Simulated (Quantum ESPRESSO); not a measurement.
# IrO2: valence-band photoemission, part 11 of 22

Aim: the valence spectrum of IrO2 from He I to hard X-rays, and which orbitals make each feature.

From the literature, measured:
- Band energy, d-band center of the valence band photoemission spectrum relative to the Fermi level: -2.78 eV (valence band photoemission, background-corrected; rutile Ir oxide reference; Centroid computed from the measured valence band spectrum; occupied states only, includes O 2p contribution, depends on background and integration range). “Sub-10-nm-sized Au@AuxIr1−x metal-core/alloy-shell nanoparticles as highly durable catalysts for acidic water splitting”, 2024, pmc:10914371.
- Spin–orbit splitting, Ir 4f core level splitting (4f5/2 - 4f7/2), approximate: 3 eV (XPS, monochromatic Al K-alpha; sintered polycrystalline pellet, fractured in vacuum; core-level 4f splitting from peak positions, not a valence band splitting). “Anomalies in the electronic structure of a 5d transition metal oxide, IrO2”, 2021, arxiv:2109.12330.

Quantum ESPRESSO 7.5; DFT, PBE, plane waves, ultrasoft GBRV pseudopotentials, scalar-relativistic (the session's first sound run).

So far. Step 6 (With spin–orbit coupling: self-consistent run): The run ends at a pressure of 5.74 GPa, with forces up to 0.039 eV/Å. Step 8 (With a Hubbard U: self-consistent run): The run ends at a pressure of 6.37 GPa, with forces up to 0.062 eV/Å.

### Step 10. Projected DOS and spectra (continued)

Level of this step: DFT, PBE+U, plane waves, ultrasoft GBRV pseudopotentials, scalar-relativistic (Quantum ESPRESSO).

Maxima picked by a test of local sharpness, so broad peaks and shoulders can be missing; peaks within 0.45 eV of a curve's cut are left out. Valence peaks, by row:

```
photon energy (eV)  binding energy (eV)  height (% of the maximum within 13 eV)  main shell  its share (%)
              21.2                7.604                                   78.35        O 2p           64.1
              21.2                5.054                                   83.44        O 2p          72.19
              21.2                2.054                                     100       Ir 5d          64.36
              21.2               0.3044                                   43.99        O 2p          52.49
               150                 19.2                                   100.5        O 2s          97.92
               150                7.604                                   85.92        O 2p          84.78
               150                5.104                                     100        O 2p          87.44
               150                2.004                                   79.65        O 2p          64.83
               150               0.3044                                    42.8        O 2p          78.26
               900                 19.2                                   52.69        O 2s          88.44
               900                7.604                                   46.49       Ir 5d          88.62
               900                5.054                                   40.47       Ir 5d          83.56
               900                2.054                                     100       Ir 5d          95.84
               900               0.3044                                   33.23       Ir 5d          93.03
              1487                 19.2                                   32.95        O 2s           81.1
              1487                7.604                                   44.45       Ir 5d           94.9
              1487                5.054                                   37.42       Ir 5d          92.54
              1487                2.054                                     100       Ir 5d          98.15
              1487               0.3044                                   32.56       Ir 5d          97.22
              5950                19.25                                   21.94        O 2s          66.69
              5950                7.604                                   44.17       Ir 5d           95.8
              5950                5.054                                   36.51       Ir 5d          95.14
              5950                2.054                                     100       Ir 5d          98.46
              5950               0.3044                                   32.19       Ir 5d          98.65
```

Spectra as before, but with a recipe of its own (widths, and in some runs the light), which changes peak heights and what is resolved: Gaussian 0.35 eV, Lorentzian 0.1 eV plus 0.08 times the binding energy, linear light, analyser at 0°, Fermi edge at 300 K; some photon energies differ too.

Side by side:

```
                               quantity  this run  base run  difference
DOS at the Fermi level (states/eV/cell)    2.5805    2.5946     -0.0141
```

### Step 11. With a Hubbard U: bands

The bands are solved at chosen points on the fixed potential.

Contents of bands.in:

```
&control
  calculation = 'bands'
  prefix = 'pes'
  outdir = './tmp'
  pseudo_dir = './pp'
  verbosity = 'high'
/
&system
  ibrav = 0
  nat = 6
  ntyp = 3
  ecutwfc = 40.0
  ecutrho = 200.0
  occupations = 'smearing'
  nbnd = 44
  smearing = 'fd'
  degauss = 0.00147
  nspin = 2
  starting_magnetization(1) = 0.04
  starting_magnetization(2) = -0.04
/
&electrons
  conv_thr = 3.6e-08
  mixing_beta = 0.3
  electron_maxstep = 120
  diago_full_acc = .true.
/
ATOMIC_SPECIES
Ir 192.2170 ir_pbe_v1.2.uspp.F.UPF
Ir1 192.2170 ir_pbe_v1.2.uspp.F.UPF
O 15.9990 o_pbe_v1.2.uspp.F.UPF
CELL_PARAMETERS angstrom
 4.505100000 0.000000000 0.000000000
 0.000000000 4.505100000 0.000000000
 0.000000000 0.000000000 3.158600000
ATOMIC_POSITIONS crystal
Ir 0.500000000 0.500000000 0.500000000
Ir1 0.000000000 0.000000000 0.000000000
O 0.807700000 0.192300000 0.500000000
O 0.692300000 0.692300000 0.000000000
O 0.192300000 0.807700000 0.500000000
O 0.307700000 0.307700000 0.000000000
K_POINTS crystal
93
 0.00000000 0.00000000 0.00000000 1
 0.00000000 0.05000000 0.00000000 1
 0.00000000 0.10000000 0.00000000 1
 0.00000000 0.15000000 0.00000000 1
 0.00000000 0.20000000 0.00000000 1
 0.00000000 0.25000000 0.00000000 1
 ! [... 85 more points ...]
 0.50000000 0.50000000 0.45000000 1
 0.50000000 0.50000000 0.50000000 1
HUBBARD (ortho-atomic)
U Ir-5d 2
U Ir1-5d 2
```

The run is started by

```
> OMP_NUM_THREADS=1 mpirun -n 4 pw.x -nk 4 -in bands.in > bands.out
```

The log of the run:

```text
[banner, memory and clock lines left out]
Program PWSCF v.7.5 starts

          URL

     Atomic positions and unit cell read from directory:
     ./tmp/pes.save/

     Message from routine setup:
     using ibrav=0 with symmetry is DISCOURAGED, use correct ibrav instead

     G-vector sticks info

     bravais-lattice index     =            0
     lattice parameter (alat)  =       8.5134  a.u.
     unit-cell volume          =     432.6135 (a.u.)^3
     number of atoms/cell      =            6
     number of atomic types    =            3
     number of electrons       =        54.00
     number of Kohn-Sham states=           44
     kinetic-energy cutoff     =      40.0000  Ry
     charge density cutoff     =     200.0000  Ry
     Exchange-correlation= SLA  PW   PBE  PBE
                           (   1   4   3   4   0   0   0)
     Hubbard projectors: ortho-atomic
     Hubbard parameters of DFT+U (Dudarev formulation) in eV:
     U(Ir-5d) =  2.0000
     U(Ir1-5d) =  2.0000

     Internal variables: lda_plus_u =T, lda_plus_u_kind = 0

     Internal variables: orbital_resolved =F, hub_pot_fix =F, apply_U = F

     celldm(1)=   8.513405  celldm(2)=   0.000000  celldm(3)=   0.000000
     celldm(4)=   0.000000  celldm(5)=   0.000000  celldm(6)=   0.000000

     crystal axes: (cart. coord. in units of alat)
               a(1) = (   1.000000   0.000000   0.000000 )
               a(2) = (   0.000000   1.000000   0.000000 )
               a(3) = (   0.000000   0.000000   0.701117 )

     reciprocal axes: (cart. coord. in units 2 pi/alat)
               b(1) = (  1.000000  0.000000  0.000000 )
               b(2) = (  0.000000  1.000000  0.000000 )
               b(3) = (  0.000000  0.000000  1.426296 )

     PseudoPot. # 1 for Ir read from file:
     ./pp/ir_pbe_v1.2.uspp.F.UPF
     Pseudo is Ultrasoft + core correction, Zval = 15.0
     Generated by new atomic code, or converted to UPF format
     Using radial grid of  983 points,  7 beta functions with:
                l(1) =   0
                l(2) =   0
                l(3) =   1
                l(4) =   1
                l(5) =   1
                l(6) =   2
                l(7) =   2
     Q(r) pseudized with  8 coefficients,  rinner =    1.400   1.400   1.400
                                                       1.400   1.400

     PseudoPot. # 2 for Ir read from file:
     ./pp/ir_pbe_v1.2.uspp.F.UPF
     Pseudo is Ultrasoft + core correction, Zval = 15.0
     Generated by new atomic code, or converted to UPF format
     Using radial grid of  983 points,  7 beta functions with:
                l(1) =   0
                l(2) =   0
                l(3) =   1
                l(4) =   1
                l(5) =   1
                l(6) =   2
                l(7) =   2
     Q(r) pseudized with  8 coefficients,  rinner =    1.400   1.400   1.400
                                                       1.400   1.400

     PseudoPot. # 3 for O  read from file:
     ./pp/o_pbe_v1.2.uspp.F.UPF
     Pseudo is Ultrasoft + core correction, Zval =  6.0
     Generated by new atomic code, or converted to UPF format
     Using radial grid of  737 points,  5 beta functions with:
                l(1) =   0
                l(2) =   0
                l(3) =   1
                l(4) =   1
                l(5) =   2
     Q(r) pseudized with  8 coefficients,  rinner =    0.900   0.900   0.900
                                                       0.900   0.900

     atomic species   valence    mass     pseudopotential
     Ir               15.00   192.21700     Ir( 1.00)
     Ir1              15.00   192.21700     Ir( 1.00)
     O                 6.00    15.99900     O ( 1.00)

     Starting magnetic structure
     atomic species   magnetization
     Ir              0.040
     Ir1            -0.040
     O               0.000

      8 Sym. Ops., with inversion, found

                                    s                        frac. trans.

      isym =  1     identity

 cryst.   s( 1) = (     1          0          0      )
                  (     0          1          0      )
                  (     0          0          1      )

 cart.    s( 1) = (  1.0000000  0.0000000  0.0000000 )
                  (  0.0000000  1.0000000  0.0000000 )
                  (  0.0000000  0.0000000  1.0000000 )

      isym =  2     180 deg rotation - cart. axis [0,0,1]

 cryst.   s( 2) = (    -1          0          0      )
                  (     0         -1          0      )
                  (     0          0          1      )

 cart.    s( 2) = ( -1.0000000  0.0000000  0.0000000 )
                  (  0.0000000 -1.0000000  0.0000000 )
                  (  0.0000000  0.0000000  1.0000000 )

      isym =  3     180 deg rotation - cart. axis [1,1,0]

 cryst.   s( 3) = (     0          1          0      )
                  (     1          0          0      )
                  (     0          0         -1      )

 cart.    s( 3) = (  0.0000000  1.0000000  0.0000000 )
                  (  1.0000000  0.0000000  0.0000000 )
                  (  0.0000000  0.0000000 -1.0000000 )

      isym =  4     180 deg rotation - cart. axis [1,-1,0]

 cryst.   s( 4) = (     0         -1          0      )
                  (    -1          0          0      )
                  (     0          0         -1      )

 cart.    s( 4) = (  0.0000000 -1.0000000  0.0000000 )
                  ( -1.0000000  0.0000000  0.0000000 )
                  (  0.0000000  0.0000000 -1.0000000 )

      isym =  5     inversion

 cryst.   s( 5) = (    -1          0          0      )
[...]
cart.    s( 5) = ( -1.0000000  0.0000000  0.0000000 )
[...]
isym =  6     inv. 180 deg rotation - cart. axis [0,0,1]

 cryst.   s( 6) = (     1          0          0      )
[...]
cart.    s( 6) = (  1.0000000  0.0000000  0.0000000 )
[...]
isym =  7     inv. 180 deg rotation - cart. axis [1,1,0]

 cryst.   s( 7) = (     0         -1          0      )
                  (    -1          0          0      )
                  (     0          0          1      )

 cart.    s( 7) = (  0.0000000 -1.0000000  0.0000000 )
                  ( -1.0000000  0.0000000  0.0000000 )
                  (  0.0000000  0.0000000  1.0000000 )

      isym =  8     inv. 180 deg rotation - cart. axis [1,-1,0]

 cryst.   s( 8) = (     0          1          0      )
                  (     1          0          0      )
                  (     0          0          1      )

 cart.    s( 8) = (  0.0000000  1.0000000  0.0000000 )
                  (  1.0000000  0.0000000  0.0000000 )
                  (  0.0000000  0.0000000  1.0000000 )

   Cartesian axes

[...]
eigenvalues:
       0.428  0.449  0.831  0.898  0.976
     eigenvectors (columns):
       0.000  0.585  0.000 -0.000 -0.811
      -0.707  0.000 -0.000  0.707 -0.000
      -0.707  0.000 -0.000 -0.707  0.000
       0.000  0.000 -1.000 -0.000 -0.000
       0.000  0.811 -0.000  0.000  0.585
     occupation matrix ns (before diag.):
       0.795 -0.000 -0.000  0.000 -0.250
      -0.000  0.663 -0.235  0.000  0.000
      -0.000 -0.235  0.663  0.000  0.000
       0.000  0.000  0.000  0.831 -0.000
      -0.250  0.000  0.000 -0.000  0.629
     SPIN  2
     eigenvalues:
       0.428  0.449  0.831  0.898  0.976
     eigenvectors (columns):
       0.000  0.585  0.000 -0.000 -0.811
      -0.707  0.000 -0.000  0.707 -0.000
      -0.707  0.000 -0.000 -0.707  0.000
       0.000  0.000 -1.000 -0.000 -0.000
[...]
occupation matrix ns (before diag.):
[...]
------------------------ ATOM    2 ------------------------
     Tr[ns(  2)] (up, down, total) =   3.58120  3.58066  7.16186
     Atomic magnetic moment for atom   2 =   0.00054
     SPIN  1
     eigenvalues:
[...]
eigenvectors (columns):
[...]
occupation matrix ns (before diag.):
[...]
SPIN  2
     eigenvalues:
[...]
eigenvectors (columns):
[...]
-0.707  0.000 -0.000  0.707  0.000
       0.000  0.000  1.000  0.000 -0.000
       0.000  0.811  0.000 -0.000  0.585
     occupation matrix ns (before diag.):
       0.795 -0.000 -0.000 -0.000  0.250
      -0.000  0.663  0.235  0.000  0.000
      -0.000  0.235  0.663  0.000  0.000
      -0.000  0.000  0.000  0.831 -0.000
       0.250  0.000  0.000 -0.000  0.629

     Number of occupied Hubbard levels =   14.3237

     Atomic wfc used for Hubbard projectors are orthogonalized

     Starting wfcs are   40 randomized atomic wfcs +    4 random wfcs

     Band Structure Calculation
     Davidson diagonalization with overlap

     Computing kpt #:     1  of    47 on this pool

     Computing kpt #:     2  of    47 on this pool

     Computing kpt #:     3  of    47 on this pool

     Computing kpt #:     4  of    47 on this pool

     Computing kpt #:     5  of    47 on this pool

     Computing kpt #:     6  of    47 on this pool

     Computing kpt #:     7  of    47 on this pool

     Computing kpt #:     8  of    47 on this pool

     Computing kpt #:     9  of    47 on this pool

     Computing kpt #:    10  of    47 on this pool

     Computing kpt #:    11  of    47 on this pool

     Computing kpt #:    12  of    47 on this pool

     Computing kpt #:    13  of    47 on this pool

     Computing kpt #:    14  of    47 on this pool

     Computing kpt #:    15  of    47 on this pool

     Computing kpt #:    16  of    47 on this pool

[...]
Computing kpt #:    40  of    47 on this pool

     Computing kpt #:    41  of    47 on this pool

     Computing kpt #:    42  of    47 on this pool

     Computing kpt #:    43  of    47 on this pool

     Computing kpt #:    44  of    47 on this pool

     Computing kpt #:    45  of    47 on this pool

     Computing kpt #:    46  of    47 on this pool

     Computing kpt #:    47  of    47 on this pool

     ethr =  6.67E-11,  avg # of iterations = 33.7

     End of band structure calculation

 ------ SPIN UP ------------

          k = 0.0000 0.0000 0.0000 (  1853 PWs)   bands (ev):

   -36.2484 -36.2482 -36.1269 -36.1104 -36.0026 -36.0023  -7.1584  -5.9334
    -4.8703  -4.8702   4.0085   4.4061   5.8320   6.1098   6.1098   8.8853
     9.1177   9.1178  10.4247  10.7115  10.9896  10.9896  11.0587  11.0588
    11.0708  11.2057  11.6892  14.9397  14.9664  18.2504  18.2505  18.3238
    19.8044  22.5632  22.5633  24.1260  24.1293  26.0111  27.1501  27.3705
    29.3448  29.4337  30.5616  30.7081

          k = 0.0000 0.0500 0.0000 (  1849 PWs)   bands (ev):

   -36.2483 -36.2481 -36.1268 -36.1105 -36.0026 -36.0023  -7.1484  -5.9317
    -4.8842  -4.8763   4.0340   4.4245   5.8500   6.1127   6.1144   8.8659
     9.0585   9.0828  10.3177  10.6933  10.8893  10.9717  11.0208  11.0938
    11.2768  11.2944  11.6797  14.9435  14.9862  18.2352  18.2393  18.3694
    19.7818  22.5650  22.5748  24.1259  24.1294  25.9906  27.1451  27.3544
    29.3733  29.3811  30.5915  30.7232

          k = 0.0000 0.1000 0.0000 (  1847 PWs)   bands (ev):

   -36.2482 -36.2479 -36.1265 -36.1108 -36.0028 -36.0025  -7.1186  -5.9272
    -4.9247  -4.8942   4.1090   4.4792   5.9039   6.1214   6.1279   8.8129
     8.9006   8.9796  10.1034  10.4784  10.8513  10.9408  11.1098  11.3000
    11.4217  11.4709  11.6588  14.8773  15.1192  18.1918  18.2068  18.5022
    19.7143  22.5663  22.6104  24.1258  24.1296  25.9293  27.1338  27.3132
    29.2388  29.4582  30.6804  30.7606

          k = 0.0000 0.1500 0.0000 (  1845 PWs)   bands (ev):

   -36.2480 -36.2478 -36.1260 -36.1113 -36.0030 -36.0028  -7.0695  -5.9218
[...]
29.0399  29.5977  30.8078  30.8258

          k = 0.0000 0.2000 0.0000 (  1849 PWs)   bands (ev):

[...]
28.8163  29.7889  30.8611  31.0240

          k = 0.0000 0.2500 0.0000 (  1847 PWs)   bands (ev):

[...]
28.5949  30.0271  30.9254  31.2708

          k = 0.0000 0.3000 0.0000 (  1851 PWs)   bands (ev):

[...]
28.4017  30.3055  31.0104  31.1545

          k = 0.0000 0.3500 0.0000 (  1841 PWs)   bands (ev):

[...]
28.2812  30.6144  30.6422  31.1263

          k = 0.0000 0.4000 0.0000 (  1835 PWs)   bands (ev):

[...]
28.3319  30.0812  30.9408  31.2823

          k = 0.0000 0.4500 0.0000 (  1828 PWs)   bands (ev):

[...]
28.6084  29.5321  31.2681  31.4854

          k = 0.0000 0.5000 0.0000 (  1826 PWs)   bands (ev):

[...]
29.0295  29.0296  31.5785  31.5785

          k = 0.0500 0.5000 0.0000 (  1826 PWs)   bands (ev):

[...]
28.9840  28.9840  31.5987  31.5987

          k = 0.1000 0.5000 0.0000 (  1828 PWs)   bands (ev):

[...]
28.8888  28.8888  31.6581  31.6581

          k = 0.1500 0.5000 0.0000 (  1834 PWs)   bands (ev):

[...]
28.8145  28.8146  31.7528  31.7528

          k = 0.2000 0.5000 0.0000 (  1834 PWs)   bands (ev):

[...]
28.7986  28.7987  31.8751  31.8751

          k = 0.2500 0.5000 0.0000 (  1826 PWs)   bands (ev):

[...]
28.8445  28.8446  32.0113  32.0113

[...]
28.0083  28.0083  29.2890  29.2892

          k = 0.0000 0.4000 0.7131 (  1864 PWs)   bands (ev):

[...]
28.0270  28.0271  29.3569  29.3571

          k = 0.0000 0.4500 0.7131 (  1862 PWs)   bands (ev):

[...]
28.0199  28.0199  29.4275  29.4276

          k = 0.0000 0.5000 0.7131 (  1868 PWs)   bands (ev):

[...]
28.0142  28.0142  29.4573  29.4575

          k = 0.0500 0.5000 0.7131 (  1872 PWs)   bands (ev):

[...]
28.1879  28.1880  29.4978  29.4979

          k = 0.1000 0.5000 0.7131 (  1872 PWs)   bands (ev):

[...]
28.3425  28.3426  29.7081  29.7082

          k = 0.1500 0.5000 0.7131 (  1864 PWs)   bands (ev):

[...]
8.3430   8.3431   9.1113   9.1117  10.5029  10.5031  11.1137  11.1144
    11.4288  11.4288  14.1031  14.1035  15.4680  15.4681  18.5193  18.5193
    23.5842  23.5843  24.1073  24.1076  24.4408  24.4408  26.3120  26.3121
    28.2728  28.2730  30.1413  30.1414

          k = 0.2000 0.5000 0.7131 (  1860 PWs)   bands (ev):

   -36.2492 -36.2490 -36.2206 -36.2205 -35.9881 -35.9879  -5.7879  -5.7877
    -5.3089  -5.3087   5.3400   5.3400   6.1529   6.1529   7.4336   7.4336
     8.3399   8.3400   9.1887   9.1893  10.5140  10.5142  11.3153  11.3159
    11.4356  11.4357  13.9924  13.9928  15.5805  15.5806  18.3777  18.3777
    23.6037  23.6037  24.0960  24.0962  24.3288  24.3289  26.0394  26.0394
    28.0685  28.0686  30.6736  30.6737

          k = 0.2500 0.5000 0.7131 (  1864 PWs)   bands (ev):

[... further rows ...]
```

The job ended after 48 s (4 MPI ranks of Arm Neoverse V2, shared host).

Electronic bands along the path, in eV, zero at the Fermi level; # counts the bands kept:

```
    point  up #15  up #16  up #17  up #18  down #15  down #16  down #17  down #18
        Γ   -2.59   -2.45   -1.97    1.28     -2.59     -2.45     -1.97      1.28
        X   -1.38   -1.38   -0.29   -0.29     -1.38     -1.38     -0.29     -0.29
        M   -2.62   -2.62    0.27    0.27     -2.62     -2.62      0.27      0.27
        Γ   -2.59   -2.45   -1.97    1.28     -2.59     -2.45     -1.97      1.28
        Z   -0.66   -0.66    0.26    0.26     -0.66     -0.66      0.26      0.26
        R   -2.23   -2.23    0.59    0.59     -2.23     -2.23      0.59      0.59
        A   -1.17   -1.17   -0.54   -0.54     -1.17     -1.17     -0.54     -0.54
        Z   -0.66   -0.66    0.26    0.26     -0.66     -0.66      0.26      0.26
jump to X   -1.38   -1.38   -0.29   -0.29     -1.38     -1.38     -0.29     -0.29
        R   -2.23   -2.23    0.59    0.59     -2.23     -2.23      0.59      0.59
jump to M   -2.62   -2.62    0.27    0.27     -2.62     -2.62      0.27      0.27
        A   -1.17   -1.17   -0.54   -0.54     -1.17     -1.17     -0.54     -0.54
```

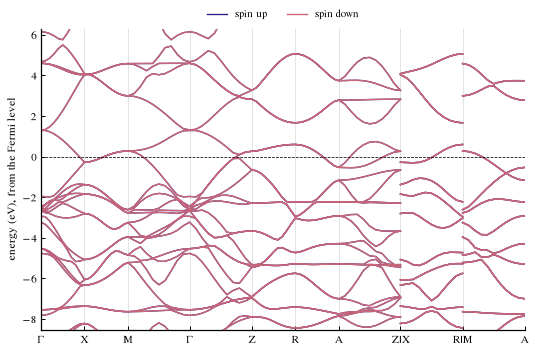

Electronic bands along the path; the two colours are the two spins.

Of the bands kept, 4 cross the Fermi level on this path, both spins counted.

(Part 11 of 22 ends here.)

[Logs are printed without paths, hosts, clocks, repeated set-up lines and the standing remarks that a program may print on its own settings, such as how far it seeks lower states.]

[Hosts, paths, dates, database ids (printed as entryN), source tags and the programs' standing remarks are cut or masked in the printed files.]

[Maps of the electrostatic potential energy from the unnamed code leave out the sawtooth potential of an applied field or a dipole correction, so their vacuum need not be flat; work functions include it.]

[Peak lists hold at most the 14 tallest peaks of each spectrum; further lines can be left out.]
